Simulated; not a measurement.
**EuAl₉Co₂: single-point calculation (part 1 of 2)**

System: EuAl₉Co₂ (P6/mmm, 12 atoms in the cell).
Method: DFT r2SCAN, scalar-relativistic, plane waves, PAW, spin-polarised.

The structure derives from an entry of the Crystallography Open Database. Figures and captions count atoms from 1; the log counts them from 0 in places.

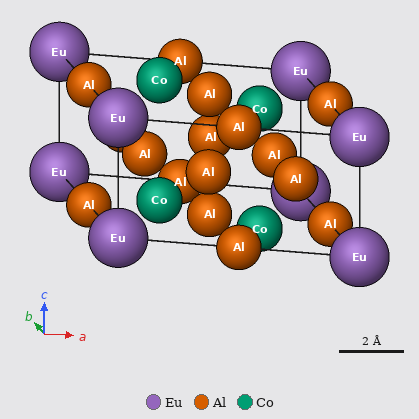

Fig. 1: The structure as given in the input (spheres-only view of the cell of the calculation, seen at an oblique angle). An atom can appear more than once, as a periodic image.

## Input file
```yaml
crystal:
  lattice:
    - [7.89113034, 0.0, 0.0]
    - [-3.94556517, 6.83391934, 0.0]
    - [0.0, 0.0, 3.91095051]
  atoms:
    - { symbol: Eu, position: [0.0, 0.0, 0.0], spin: 7.0 }
    - { symbol: Al, position: [0.5, 0.0, 0.0] }
    - { symbol: Al, position: [0.5, 0.5, 0.0] }
    - { symbol: Al, position: [0.0, 0.5, 0.0] }
    - { symbol: Al, position: [0.21273, 0.42546, 0.5] }
    - { symbol: Al, position: [0.78727, 0.21273, 0.5] }
    - { symbol: Al, position: [0.57454, 0.78727, 0.5] }
    - { symbol: Al, position: [0.78727, 0.57454, 0.5] }
    - { symbol: Al, position: [0.21273, 0.78727, 0.5] }
    - { symbol: Al, position: [0.42546, 0.21273, 0.5] }
    - { symbol: Co, position: [0.3333333333, 0.6666666667, 0.0], spin: 1.5 }
    - { symbol: Co, position: [0.6666666667, 0.3333333333, 0.0], spin: 1.5 }
basis:
  ecutwfc: 500
kpoints:
  mp_grid: { grid: [3, 3, 6] }
hamiltonian:
  xc: r2scan
scf:
  occupations: { method: gaussian, width: 0.1 }
  lower_state_search: "off"
output:
  forces: true
  stress: true
  eigenvalues: true
  populations: true
  hubbard: { sites: [{ species: Eu, l: f }] }
magnetization:
  spin_polarized: true
```

Run on 8 threads of Arm Neoverse N1, 24 GiB of memory available, shared host.

Launched with:
```bash
dft run input.yaml --threads 8 --pin off --max-ram 14336MiB --backend cpu --events-out ev --progress --plain --runs-dir out
```

## Log
```
Eu: projections on atomic orbitals take those of the free atom [Kr 4d10] 4f7 5s2 5p6 5d0 6s2, of charge +0.00 (hamiltonian.pseudopotentials.projection_atoms); the dataset's partial waves leave at most 1.0e-3 of an orbital's norm unspanned inside its sphere
Engine: dft, aarch64-unknown-linux-gnu
Pseudopotentials: kind: paw
Pseudopotential: Eu, paw, valence charge 17, recommended cutoff 500 eV (meta_gga), Eu.paw
Pseudopotential: Al, paw, valence charge 3, recommended cutoff 500 eV (meta_gga), Al.paw
Pseudopotential: Co, paw, valence charge 17, recommended cutoff 500 eV (meta_gga), Co.paw
Functional definition: r2SCAN
  parameter k0 = 0.174
  parameter k1 = 0.065
  parameter a1 = 4.9479
  exchange = r2scan_x(k0 = k0, k1 = k1, a1 = a1)
  correlation = r2scan_c
Crystal: 12 atoms, lattice volume = 210.907 Å³
Basis set: ecut = 500 eV, 5313 PW (Γ), exchange–correlation on 240×240×120 points (64 copies of the dense FFT grid, shifted against one another)
Bands: 56, of which v1, the nominal top of the filled ones, is band 39 counted from 1 (38 counted from 0)
Symmetry: 24 space group operations
Space group: P6/mmm (ITA 191), of the structure as read, at distance tolerance 6.0e-5 Å
Magnetic group: BNS 191.233 (UNI 1463), of the structure as read, at distance tolerance 6.0e-5 Å
k-points: 12 of 54
Non-local potential: Eu, projectors of the file, l = 0: 3, l = 1: 2, l = 2: 2, l = 3: 3
Non-local potential: Al, projectors of the file, l = 0: 2, l = 1: 2, l = 2: 1
Non-local potential: Co, projectors of the file, l = 0: 3, l = 1: 2, l = 2: 3, l = 3: 1
PAW form: soft (Blöchl's): semilocal exchange-correlation on the pseudo side does not see the compensation charge
PAW frozen core: Eu, regenerated for the run's functional (the file was generated under x = pbe(κ = 0.804, μ = 0.2195149727645171), c = pbe(β = 0.06672455060314922))
PAW frozen core: Al, regenerated for the run's functional (the file was generated under x = pbe(κ = 0.804, μ = 0.2195149727645171), c = pbe(β = 0.06672455060314922))
PAW frozen core: Co, regenerated for the run's functional (the file was generated under x = pbe(κ = 0.804, μ = 0.2195149727645171), c = pbe(β = 0.06672455060314922))
PAW one-centre angular grid: Eu, 2702 points (default); XC on 160 Gauss nodes
PAW one-centre angular grid: Al, 302 points (default); XC on 160 Gauss nodes
PAW one-centre angular grid: Co, 590 points (default); XC on 160 Gauss nodes
Initial density: superposition of atomic densities (chi_scale 0.1, normalization cell)
Starting moments: Σ|m| = 10 μB on 3 of 12 sites
Initial wavefunctions: pseudopotential atomic-orbital guess
Functional: x = r2scan, c = r2scan; τ floored in thin density (d = 2e-4 eV/Å³)
SCF iter   1: F=-23865.839996 eV  HF=-23913.533318 eV  |F-HF|=4.77e1  |Δ(HF+E_count)|=         —  Δρ=1.59e-1 (↑1.39e-1 ↓1.59e-1)  dr2=6.03e1  dr2_τ=6.35e-1  dr2_m=3.29e1  M=7.495 μB ∫|m|=8.255 μB  β_m=0.30  ethr=3.10e-3  ⟨swp⟩=7.8  Hψ=6158  notcnv=0
preconditioner: auto → Kerker (q_TF=auto, 2.311 Å⁻¹)  [metal: Δε(μ)=0.034 eV  Ē_g=7.617 eV  σ=0.100 eV  W_gap=0.19  n_scr=44 (ndim 8)  ℏωp=19.3 eV  f_vac=0.000  D(μ)=3.91/eV (n_scr^D=14)]
spin=Collinear: Kerker preconditioning applied to the charge; magnetization (m = ρ↑ − ρ↓) channel mixes plain (no charge-response kernel on spin).
SCF iter   2: F=-23902.695309 eV  HF=-23911.414585 eV  |F-HF|=8.72e0  |Δ(HF+E_count)|=    2.12e0  Δρ=1.19e-1 (↑1.19e-1 ↓8.39e-2)  dr2=1.41e1  dr2_τ=1.75e-1  dr2_m=1.48e1  M=7.645 μB ∫|m|=8.840 μB  β_m=0.30  ethr=3.10e-3  ⟨swp⟩=3.5  Hψ=3268  notcnv=0  defer=207  κ⁻¹=1.0e0(r=1)
SCF iter   3: F=-23897.224633 eV  HF=-23911.821474 eV  |F-HF|=1.46e1  |Δ(HF+E_count)|=   4.07e-1  Δρ=7.17e-2 (↑3.75e-2 ↓7.17e-2)  dr2=1.79e1  dr2_τ=1.66e-1  dr2_m=4.94e0  M=6.670 μB ∫|m|=7.897 μB  β_m=0.30  ethr=3.10e-3  ⟨swp⟩=3.0  Hψ=2895  notcnv=0  defer=194  κ⁻¹=3.1e-2(r=2)
SCF iter   4: F=-23905.975710 eV  HF=-23912.022915 eV  |F-HF|=6.05e0  |Δ(HF+E_count)|=   2.01e-1  Δρ=6.02e-2 (↑6.02e-2 ↓5.14e-2)  dr2=8.58e0  dr2_τ=5.84e-2  dr2_m=5.33e0  M=7.592 μB ∫|m|=8.287 μB  β_m=0.30  ethr=3.10e-3  ⟨swp⟩=2.2  Hψ=1795  notcnv=0  defer=195  κ⁻¹=2.6e-3(r=3)
SCF iter   5: F=-23887.743602 eV  HF=-23912.634487 eV  |F-HF|=2.49e1  |Δ(HF+E_count)|=   6.12e-1  Δρ=6.90e-2 (↑6.90e-2 ↓4.41e-2)  dr2=2.59e1  dr2_τ=6.01e-2  dr2_m=5.13e-1  M=6.447 μB ∫|m|=7.549 μB  β_m=0.30  ethr=3.10e-3  ⟨swp⟩=4.2  Hψ=2941  notcnv=0  defer=197  κ⁻¹=3.2e-5(r=4)
SCF iter   6: F=-23911.433837 eV  HF=-23911.363549 eV  |F-HF|=7.03e-2  |Δ(HF+E_count)|=    1.27e0  Δρ=3.87e-2 (↑3.87e-2 ↓3.22e-2)  dr2=4.40e-1  dr2_τ=7.43e-2  dr2_m=2.35e0  M=7.411 μB ∫|m|=8.315 μB  β_m=0.30  ethr=3.10e-3  ⟨swp⟩=3.1  Hψ=2609  notcnv=0  defer=176  κ⁻¹=2.0e-5(r=5)
SCF iter   7: F=-23911.573928 eV  HF=-23911.511860 eV  |F-HF|=6.21e-2  |Δ(HF+E_count)|=   1.48e-1  Δρ=3.09e-2 (↑3.09e-2 ↓2.34e-2)  dr2=1.58e-1  dr2_τ=1.85e-2  dr2_m=1.42e0  M=7.387 μB ∫|m|=8.240 μB  β_m=0.30  ethr=5.64e-4  ⟨swp⟩=2.1  Hψ=1642  notcnv=0  defer=191  κ⁻¹=2.0e-5(r=6)
SCF iter   8: F=-23911.521984 eV  HF=-23911.600681 eV  |F-HF|=7.87e-2  |Δ(HF+E_count)|=   8.88e-2  Δρ=2.30e-2 (↑2.30e-2 ↓1.97e-2)  dr2=2.24e-1  dr2_τ=1.35e-2  dr2_m=8.32e-1  M=7.329 μB ∫|m|=8.119 μB  β_m=0.30  ethr=2.03e-4  ⟨swp⟩=2.9  Hψ=2240  notcnv=0  defer=191  κ⁻¹=1.3e-6(r=7)
SCF iter   9: F=-23911.351438 eV  HF=-23911.666959 eV  |F-HF|=3.16e-1  |Δ(HF+E_count)|=   6.63e-2  Δρ=1.83e-2 (↑1.83e-2 ↓1.79e-2)  dr2=4.64e-1  dr2_τ=1.11e-2  dr2_m=5.11e-1  M=7.291 μB ∫|m|=8.029 μB  β_m=0.30  ethr=2.03e-4  ⟨swp⟩=1.2  Hψ=1448  notcnv=0  defer=191  κ⁻¹=5.5e-7(r=8)
SCF iter  10: F=-23911.597585 eV  HF=-23911.669289 eV  |F-HF|=7.17e-2  |Δ(HF+E_count)|=   2.33e-3  Δρ=1.55e-2 (↑1.55e-2 ↓9.45e-3)  dr2=1.03e-1  dr2_τ=6.25e-3  dr2_m=2.97e-1  M=7.262 μB ∫|m|=7.976 μB  β_m=0.30  ethr=2.03e-4  ⟨swp⟩=2.1  Hψ=1930  notcnv=0  defer=191  κ⁻¹=1.9e-7(r=8)
SCF iter  11: F=-23911.620755 eV  HF=-23911.678357 eV  |F-HF|=5.76e-2  |Δ(HF+E_count)|=   9.07e-3  Δρ=1.23e-2 (↑1.23e-2 ↓6.95e-3)  dr2=8.07e-2  dr2_τ=3.79e-3  dr2_m=1.77e-1  M=7.227 μB ∫|m|=7.909 μB  β_m=1.20  ethr=1.33e-4  ⟨swp⟩=1.6  Hψ=1507  notcnv=0  defer=195
Mixer restart at iter 11: flushing history
spin-set hold released at iteration 11 (site moments contracting): the magnetisation degrees of freedom join the quasi-Newton model from the next iteration; the mixer history was flushed
SCF iter  12: F=-23911.680669 eV  HF=-23911.629154 eV  |F-HF|=5.15e-2  |Δ(HF+E_count)|=   4.92e-2  Δρ=3.38e-3 (↑3.38e-3 ↓3.14e-3)  dr2=5.08e-3  dr2_τ=2.31e-3  dr2_m=1.93e-2  M=7.104 μB ∫|m|=7.753 μB  β_m=1.20  ethr=1.03e-4  ⟨swp⟩=2.3  Hψ=2181  notcnv=0  defer=195  κ⁻¹=1.0e0(r=1)
SCF iter  13: F=-23911.682973 eV  HF=-23911.675907 eV  |F-HF|=7.07e-3  |Δ(HF+E_count)|=   4.68e-2  Δρ=2.35e-3 (↑2.35e-3 ↓4.61e-4)  dr2=1.62e-2  dr2_τ=3.62e-5  dr2_m=1.79e-3  M=7.120 μB ∫|m|=7.728 μB  β_m=1.20  ethr=6.51e-6  ⟨swp⟩=2.0  Hψ=2182  notcnv=0  defer=195  κ⁻¹=3.7e-2(r=2)
SCF iter  14: F=-23911.694700 eV  HF=-23911.681280 eV  |F-HF|=1.34e-2  |Δ(HF+E_count)|=   5.37e-3  Δρ=1.21e-3 (↑1.21e-3 ↓6.90e-4)  dr2=2.66e-3  dr2_τ=4.03e-5  dr2_m=1.47e-3  M=7.097 μB ∫|m|=7.687 μB  β_m=1.20  ethr=6.51e-6  ⟨swp⟩=2.0  Hψ=1432  notcnv=0  defer=195  κ⁻¹=2.5e-3(r=3)
SCF iter  15: F=-23911.700364 eV  HF=-23911.693957 eV  |F-HF|=6.41e-3  |Δ(HF+E_count)|=   1.27e-2  Δρ=1.02e-3 (↑1.02e-3 ↓4.25e-4)  dr2=6.99e-4  dr2_τ=1.10e-5  dr2_m=9.62e-4  M=7.045 μB ∫|m|=7.580 μB  β_m=1.20  ethr=3.41e-6  ⟨swp⟩=2.0  Hψ=2047  notcnv=0  defer=195  κ⁻¹=2.0e-3(r=4)
SCF iter  16: F=-23911.702195 eV  HF=-23911.697245 eV  |F-HF|=4.95e-3  |Δ(HF+E_count)|=   3.29e-3  Δρ=7.12e-4 (↑7.12e-4 ↓4.86e-4)  dr2=1.97e-4  dr2_τ=5.24e-6  dr2_m=6.59e-4  M=7.025 μB ∫|m|=7.538 μB  β_m=1.20  ethr=8.96e-7  ⟨swp⟩=2.0  Hψ=2001  notcnv=0  defer=195  κ⁻¹=1.0e-4(r=5)
SCF iter  17: F=-23911.704601 eV  HF=-23911.702605 eV  |F-HF|=2.00e-3  |Δ(HF+E_count)|=   5.36e-3  Δρ=5.68e-4 (↑5.68e-4 ↓5.13e-4)  dr2=5.95e-4  dr2_τ=2.18e-6  dr2_m=4.41e-4  M=6.974 μB ∫|m|=7.437 μB  β_m=1.20  ethr=2.52e-7  ⟨swp⟩=3.1  Hψ=2387  notcnv=0  defer=195  κ⁻¹=2.6e-5(r=6)
SCF iter  18: F=-23911.705859 eV  HF=-23911.705172 eV  |F-HF|=6.87e-4  |Δ(HF+E_count)|=   2.57e-3  Δρ=4.30e-4 (↑3.59e-4 ↓4.30e-4)  dr2=4.68e-4  dr2_τ=1.26e-6  dr2_m=2.21e-4  M=6.945 μB ∫|m|=7.379 μB  β_m=1.20  ethr=2.52e-7  ⟨swp⟩=2.4  Hψ=2295  notcnv=0  defer=195  κ⁻¹=6.8e-6(r=7)
SCF iter  19: F=-23911.706658 eV  HF=-23911.706310 eV  |F-HF|=3.48e-4  |Δ(HF+E_count)|=   1.14e-3  Δρ=2.68e-4 (↑1.82e-4 ↓2.68e-4)  dr2=1.17e-4  dr2_τ=4.31e-7  dr2_m=8.46e-5  M=6.928 μB ∫|m|=7.344 μB  β_m=1.20  ethr=2.52e-7  ⟨swp⟩=2.0  Hψ=2164  notcnv=0  defer=195  κ⁻¹=3.1e-6(r=8)
SCF iter  20: F=-23911.707139 eV  HF=-23911.707110 eV  |F-HF|=2.94e-5  |Δ(HF+E_count)|=   7.99e-4  Δρ=1.45e-4 (↑1.45e-4 ↓1.91e-5)  dr2=4.50e-5  dr2_τ=1.05e-7  dr2_m=8.96e-6  M=6.907 μB ∫|m|=7.334 μB  β_m=1.20  ethr=1.50e-7  ⟨swp⟩=2.8  Hψ=2238  notcnv=0  defer=195  κ⁻¹=5.3e-6(r=8)
SCF iter  21: F=-23911.707017 eV  HF=-23911.707006 eV  |F-HF|=1.05e-5  |Δ(HF+E_count)|=   1.04e-4  Δρ=4.12e-5 (↑4.12e-5 ↓3.67e-5)  dr2=1.34e-5  dr2_τ=5.37e-8  dr2_m=4.88e-7  M=6.895 μB ∫|m|=7.345 μB  β_m=1.20  ethr=5.77e-8  ⟨swp⟩=2.2  Hψ=2092  notcnv=0  defer=197  κ⁻¹=2.8e-5(r=8)
SCF iter  22: F=-23911.707026 eV  HF=-23911.707018 eV  |F-HF|=7.80e-6  |Δ(HF+E_count)|=   1.20e-5  Δρ=2.09e-5 (↑2.09e-5 ↓1.85e-5)  dr2=5.58e-7  dr2_τ=1.54e-8  dr2_m=6.58e-7  M=6.896 μB ∫|m|=7.343 μB  β_m=1.20  ethr=1.71e-8  ⟨swp⟩=2.0  Hψ=1860  notcnv=0  defer=197  κ⁻¹=6.3e-5(r=8)
SCF iter  23: F=-23911.707030 eV  HF=-23911.707030 eV  |F-HF|=1.02e-7  |Δ(HF+E_count)|=   1.22e-5  Δρ=8.89e-6 (↑8.89e-6 ↓4.51e-6)  dr2=4.29e-7  dr2_τ=1.44e-9  dr2_m=4.49e-8  M=6.893 μB ∫|m|=7.347 μB  β_m=1.20  ethr=7.16e-10  ⟨swp⟩=3.0  Hψ=2720  notcnv=0  defer=197  κ⁻¹=5.9e-5(r=8)
SCF iter  24: F=-23911.707029 eV  HF=-23911.707029 eV  |F-HF|=1.26e-7  |Δ(HF+E_count)|=   1.38e-6  Δρ=1.85e-5 (↑9.93e-6 ↓1.85e-5)  dr2=9.75e-7  dr2_τ=3.06e-9  dr2_m=1.90e-7  M=6.894 μB ∫|m|=7.345 μB  β_m=1.20  ethr=5.50e-10  ⟨swp⟩=2.9  Hψ=2185  notcnv=0  defer=197  κ⁻¹=8.0e-6(r=8)
SCF iter  25: F=-23911.707030 eV  HF=-23911.707030 eV  |F-HF|=1.05e-7  |Δ(HF+E_count)|=   1.30e-6  Δρ=5.08e-6 (↑5.08e-6 ↓2.63e-6)  dr2=4.25e-8  dr2_τ=1.33e-10  dr2_m=2.20e-8  M=6.894 μB ∫|m|=7.346 μB  β_m=1.20  ethr=1.28e-10  ⟨swp⟩=14.2  Hψ=8062  notcnv=0  κ⁻¹=6.9e-6(r=8)
SCF iter  26: F=-23911.707030 eV  HF=-23911.707030 eV  |F-HF|=1.05e-8  |Δ(HF+E_count)|=   2.18e-7  Δρ=2.74e-6 (↑2.46e-6 ↓2.74e-6)  dr2=3.46e-8  dr2_τ=2.61e-10  dr2_m=7.37e-10  M=6.893 μB ∫|m|=7.347 μB  ethr=5.45e-11  ⟨swp⟩=5.9  Hψ=4963  notcnv=0
SCF 1 converged in 26 iterations: F = -23911.707030 eV  dr2 = 3.46e-8
  greatest PAW one-centre occupation: 1.002 electrons in one spin orbital (limit 2), on the Co atom at site 11 (counted from 0), in its partial waves of l = 1
```

The r2SCAN single point behind this (12 atoms in its input) took 38 s of wall time on 8 threads of Arm Neoverse N1. The machine was shared, and the program was a development build.
